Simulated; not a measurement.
# Direct or indirect: TlCl (Pm-3m)

```
CELL_PARAMETERS angstrom
3.83400 0.00000 0.00000
0.00000 3.83400 0.00000
0.00000 0.00000 3.83400
ATOMIC_POSITIONS crystal
Tl 0.00000 0.00000 0.00000
Cl 0.50000 0.50000 0.50000
```

Method: PBE, independent particles, without spin-orbit coupling, line width 0.15 eV (Gaussian). The band structure gives a fundamental gap of 2.07 eV. The spectrum of vertical transitions near the edge:

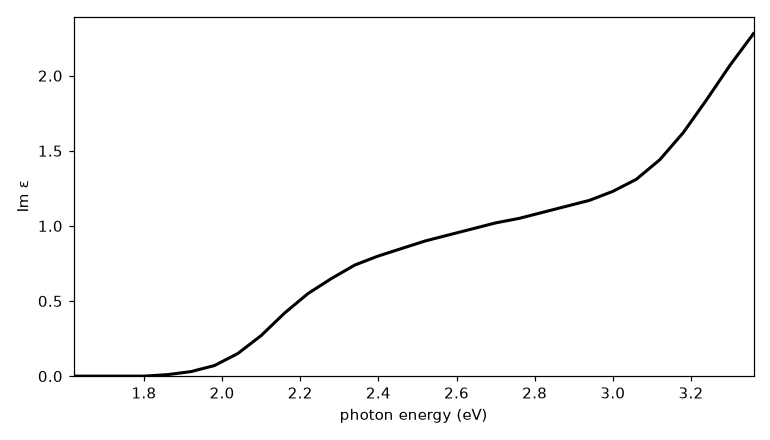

Problem. Is the gap direct or indirect, and about where do vertical transitions set in?

Solution. Direct: the band path has its least direct gap at the fundamental one, 2.07 eV, and the curves rise from there. Lines are broadened by 0.15 eV, which spreads the edge.

Wall times of the underlying runs (PBE, TlCl, 2 atoms, k-mesh 6×6×6, cutoff 420 eV), all on 4 threads of Arm Neoverse V2, shared host:

| run | dense mesh | wall time |
| --- | --- | --- |
| SCF and bands | – | 0.64 s |
| SCF and optical response | 10×10×10 | 4.9 s |

[Logs are printed without paths, hosts, clocks, repeated set-up lines and the standing remarks that a program may print on its own settings, such as how far it seeks lower states.]
